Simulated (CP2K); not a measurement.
**CClF3 (SMILES FC(F)(F)Cl): HF/3-21G**

What is the energy change on altering one bond length of CClF3 at HF/3-21G? 

The results are computed with CP2K 2026.2.

4 further runs of the same task are left out: 4 that didn't finish.

**Experimental background.**

From NIST CCCBDB, for the gas: dipole moment 0.5 D.

How close the calculation comes is told below.

## (1) The system as given

CClF3: 5 atoms, total charge 0, spin state singlet. SMILES: `FC(F)(F)Cl`. The coordinates come from a PBE0-D4/def2-TZVP relaxation.

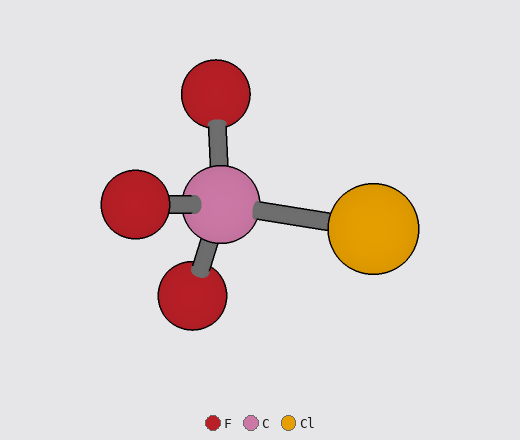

Viewed from a chosen angle; fluorine red, carbon pink, chlorine amber.

## (2) The energy at HF/3-21G

qs.inp

```
&GLOBAL
  PROJECT qs
  RUN_TYPE ENERGY
  PRINT_LEVEL MEDIUM
&END

&FORCE_EVAL
  METHOD QS
  &DFT
    BASIS_SET_FILE_NAME ./3_21g.basis
    POTENTIAL_FILE_NAME POTENTIAL
    ! Quickstep
    &QS
      METHOD GAPW
      EPS_DEFAULT 1.0E-10
    &END
    &MGRID
      CUTOFF 280
      REL_CUTOFF 50
      NGRIDS 4
    &END
    &POISSON
      PERIODIC NONE
      POISSON_SOLVER MULTIPOLE
    &END
    ! self-consistent field
    &SCF
      SCF_GUESS ATOMIC
      EPS_SCF 1.0E-06
      MAX_SCF 40
      &OT
        MINIMIZER CG
        PRECONDITIONER FULL_SINGLE_INVERSE
        LINESEARCH 3PNT
      &END
      &OUTER_SCF
        EPS_SCF 1.0E-06
        MAX_SCF 10
      &END
    &END
    &XC
      &XC_FUNCTIONAL NONE
      &END
      &HF
        FRACTION 1
        &SCREENING
          EPS_SCHWARZ 1.0E-10
        &END
        &MEMORY
          MAX_MEMORY 1050
        &END
      &END
    &END
    &PRINT
      &MOMENTS
        PERIODIC F
        REFERENCE COM
        MAX_MOMENT 1
      &END
      &MO_CUBES
        NLUMO 1
        NHOMO -1
        WRITE_CUBE F
      &END
      &LOWDIN ON
      &END
      &HIRSHFELD OFF
      &END
      &MO_MOLDEN ON
        NDIGITS 8
        NLUMO 1
      &END
    &END
  &END
  ! atoms, cell and kinds
  &SUBSYS
    ! box in angstrom
    &CELL
      ABC 9.1 9.5 9.1
      PERIODIC NONE
    &END
    &COORD
      F      0.213700     0.019100     1.326100
      C     -0.002200    -0.082500     0.026100
      F     -1.249600    -0.474600    -0.167100
      F      0.811700    -0.999000    -0.468500
      Cl     0.276300     1.463300    -0.758000
    &END
    &TOPOLOGY
      &CENTER_COORDINATES
      &END
    &END
    &KIND F
      BASIS_SET 3-21G
      POTENTIAL ALL
      LEBEDEV_GRID 194
      RADIAL_GRID 100
    &END
    &KIND C
      BASIS_SET 3-21G
      POTENTIAL ALL
      LEBEDEV_GRID 194
      RADIAL_GRID 100
    &END
    &KIND Cl
      BASIS_SET 3-21G
      POTENTIAL ALL
      LEBEDEV_GRID 194
      RADIAL_GRID 100
    &END
  &END
&END
```

On the command line:

```bash
OMP_NUM_THREADS=1 cp2k.psmp -i qs.inp > qs.out 2>&1
```

Output:

```text
CP2K| version string:                                       CP2K version 2026.2
[...]
 GLOBAL| Method name                                                        CP2K
[...]
 GLOBAL| Run type                                                         ENERGY
[...]
 DFT| Spin restricted Kohn-Sham (RKS) calculation                            RKS
 DFT| Multiplicity                                                             1
[...]
 DFT| Charge                                                                   0
[...]
 QS| Method:                                                                GAPW
[...]
 QS| Density cutoff [a.u.]:                                                140.0
[...]
 QS| Relative density cutoff [a.u.]:                                        25.0
[...]
                             - Atoms:                                          5
[...]
                             - Spherical basis functions:                     49
[...]
 Number of electrons:                                                         50
[...]
     1 OT CG       0.64E-01    0.6     1.04437763      -753.4125814822 -7.53E+02
[...]
     1 OT CG       0.64E-01    0.3     0.00000092      -791.6439219535 -8.41E-12
  *** SCF run converged in     1 steps ***
[...]
  Overlap energy of the core charge distribution:               0.00000010599671
  Self energy of the core charge distribution:               -541.64534207015492
  Core Hamiltonian energy:                                   -283.51403399054851
  Hartree energy:                                              82.99006572322820
  Exchange-correlation energy:                                  0.00000000000000
  Hartree-Fock Exchange energy:                               -62.90815430889162
[...]
                     Mulliken Population Analysis
 #  Atom  Element  Kind  Atomic population                           Net charge
       1     F        1          9.362221                             -0.362221
       2     C        2          5.059095                              0.940905
       3     F        1          9.362377                             -0.362377
       4     F        1          9.362643                             -0.362643
       5     Cl       3         16.853663                              0.146337
 # Total charge                             50.000000                 -0.000000
[...]
  Dipole moment [Debye]
    X=  0.4793710E-01 Y=  0.2708308E+00 Z= -0.1346395E+00  Total=      0.3062272
[...]
 HOMO - LUMO gap [eV] :   18.614732
 ENERGY| Total FORCE_EVAL ( QS ) energy [hartree]           -791.643921953530594
[...]
```

It took 44 s on 1 thread of Arm Neoverse V2, shared host; peak memory 0.43 GiB.

## (3) The distorted shape at the same level

molecule.inp

```
&FORCE_EVAL
   METHOD Quickstep
   &DFT
      BASIS_SET_FILE_NAME ./3_21g.basis
      POTENTIAL_FILE_NAME POTENTIAL
      &QS
         METHOD GAPW
         EPS_DEFAULT 1.0E-10
      &END QS
      &MGRID
         CUTOFF 280
         REL_CUTOFF 50
         NGRIDS 4
      &END MGRID
      &POISSON
         PERIODIC NONE
         POISSON_SOLVER MULTIPOLE
      &END POISSON
      &SCF
         SCF_GUESS ATOMIC
         EPS_SCF 1.0E-06
         MAX_SCF 40
         &OT
            MINIMIZER DIIS
            PRECONDITIONER FULL_ALL
         &END OT
         &OUTER_SCF
            EPS_SCF 1.0E-06
            MAX_SCF 10
         &END OUTER_SCF
      &END SCF
      &XC
         &XC_FUNCTIONAL NONE
         &END XC_FUNCTIONAL
         &HF
            FRACTION 1
            &SCREENING
               EPS_SCHWARZ 1.0E-10
            &END SCREENING
            &MEMORY
               MAX_MEMORY 1050
            &END MEMORY
         &END HF
      &END XC
      &PRINT
         &MOMENTS
            PERIODIC F
            REFERENCE COM
            MAX_MOMENT 1
         &END MOMENTS
         &MO_CUBES
            NLUMO 5
            NHOMO -1
            WRITE_CUBE F
         &END MO_CUBES
         &LOWDIN ON
         &END LOWDIN
         &HIRSHFELD OFF
         &END HIRSHFELD
      &END PRINT
   &END DFT
   &SUBSYS
      &CELL
         ABC 9.1 10.7 9.7
         PERIODIC NONE
      &END CELL
      &COORD
         F     -0.009092    -1.217498     1.953359
         C     -0.224992    -1.319098     0.653359
         F     -1.472392    -1.711198     0.460159
         F      0.588908    -2.235598     0.158759
         Cl     0.276300     1.463300    -0.758000
      &END COORD
      &TOPOLOGY
         &CENTER_COORDINATES
         &END CENTER_COORDINATES
      &END TOPOLOGY
      &KIND F
         BASIS_SET 3-21G
         POTENTIAL ALL
         LEBEDEV_GRID 194
         RADIAL_GRID 100
      &END KIND
      &KIND C
         BASIS_SET 3-21G
         POTENTIAL ALL
         LEBEDEV_GRID 194
         RADIAL_GRID 100
      &END KIND
      &KIND Cl
         BASIS_SET 3-21G
         POTENTIAL ALL
         LEBEDEV_GRID 194
         RADIAL_GRID 100
      &END KIND
   &END SUBSYS
&END FORCE_EVAL
&GLOBAL
   PROJECT molecule
   RUN_TYPE ENERGY
   PRINT_LEVEL MEDIUM
&END GLOBAL
```

On the command line:

```bash
OMP_NUM_THREADS=1 cp2k.psmp -i molecule.inp > molecule.out 2>&1
```

Output:

```text
CP2K| version string:                                       CP2K version 2026.2
[...]
 GLOBAL| Method name                                                        CP2K
[...]
 GLOBAL| Run type                                                         ENERGY
[...]
 DFT| Spin restricted Kohn-Sham (RKS) calculation                            RKS
 DFT| Multiplicity                                                             1
[...]
 DFT| Charge                                                                   0
[...]
 QS| Method:                                                                GAPW
[...]
 QS| Density cutoff [a.u.]:                                                140.0
[...]
 QS| Relative density cutoff [a.u.]:                                        25.0
[...]
                             - Atoms:                                          5
[...]
                             - Spherical basis functions:                     49
[...]
 Number of electrons:                                                         50
[...]
     1 OT DIIS     0.15E+00    0.6     0.69465778      -750.8649278499 -7.51E+02
[...]
    30 OT DIIS     0.15E+00    0.2     0.00000069      -791.4887722746 -1.29E-09
  *** SCF run converged in    30 steps ***
[...]
  Overlap energy of the core charge distribution:               0.00000008400644
  Self energy of the core charge distribution:               -541.64534207015492
  Core Hamiltonian energy:                                   -284.26049699524089
  Hartree energy:                                              83.68357005543695
  Exchange-correlation energy:                                  0.00000000000000
  Hartree-Fock Exchange energy:                               -62.56996310210953
[...]
                     Mulliken Population Analysis
 #  Atom  Element  Kind  Atomic population                           Net charge
       1     F        1          9.311922                             -0.311922
       2     C        2          4.718562                              1.281438
       3     F        1          9.312203                             -0.312203
       4     F        1          9.312289                             -0.312289
       5     Cl       3         17.345023                             -0.345023
 # Total charge                             50.000000                  0.000000
[...]
  Dipole moment [Debye]
    X= -0.6584745E+00 Y= -0.3646493E+01 Z=  0.1852469E+01  Total=      4.1427214
[...]
 HOMO - LUMO gap [eV] :    7.292014
 ENERGY| Total FORCE_EVAL ( QS ) energy [hartree]           -791.488772274639587
[...]
```

Run time: 14 s. Hardware: 1 thread of Arm Neoverse V2, shared host; peak memory 0.47 GiB.

## (4) Results

Level: HF/3-21G.

```
                                                          quantity          value
                                         first shape: total energy  -791.64392 Eh
                                        first shape: dipole moment         0.31 D
                                          first shape: HOMO energy      -14.04 eV
                                          first shape: LUMO energy        4.58 eV
                                        first shape: HOMO–LUMO gap       18.61 eV
                                     distorted shape: total energy  -791.48877 Eh
                                    distorted shape: dipole moment         4.14 D
                                      distorted shape: HOMO energy      -10.81 eV
                                      distorted shape: LUMO energy       -3.52 eV
                                    distorted shape: HOMO–LUMO gap        7.29 eV
energy change with the C2–Cl5 bond stretched from 1.756 to 3.160 Å       4.222 eV
```

One bond (distorted shape) is far stretched, which a spin-restricted single reference describes badly; a broken-symmetry solution may lie lower. With the C2–Cl5 bond stretched from 1.756 to 3.160 Å the energy rises by 4.22 eV (97 kcal/mol). The first shape isn't relaxed at this level, so the change isn't measured from a minimum. A restricted reference can't describe the breaking bond well at this length. The measured dipole moment is 0.50 D (NIST CCCBDB); the computed value is 0.19 D (39 %) too low.
